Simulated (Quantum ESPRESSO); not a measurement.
# Atoms in Cs

Cs in the cubic space group Im3̄m; a = 6.059 Å. This is the relaxed structure, by PBEsol in Quantum ESPRESSO.

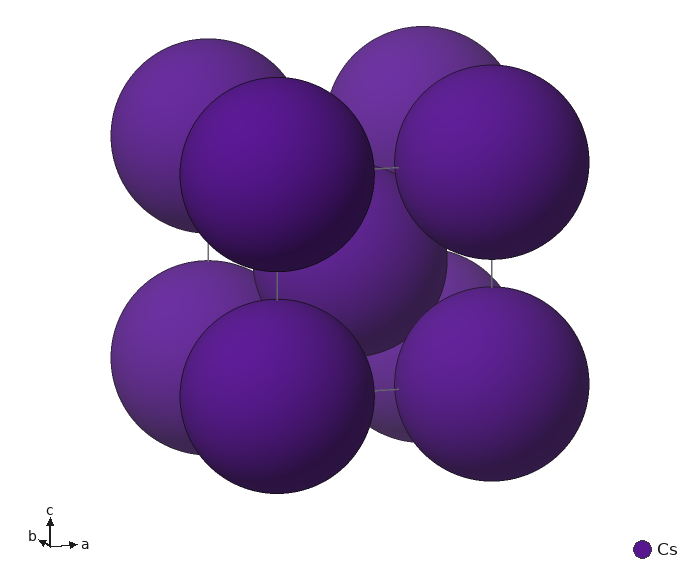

Balls are drawn so that nearest neighbours touch.

Each Cs has eight Cs neighbours, 5.25 Å away, at the corners of a regular cube. Six more follow at 6.06 Å.

With 2 formula units in a cell of 222.4 Å³ the density is 1.98 g/cm³.

The run (Quantum ESPRESSO's pw.x, cell relaxation, PBEsol, spin-orbit, Cs, 1 atom, k-mesh 8×8×8, cutoff 680.3 eV) took 72 s on 8 MPI ranks of Arm Neoverse V1, shared host.

[This study's Quantum ESPRESSO runs used version 7.5.]
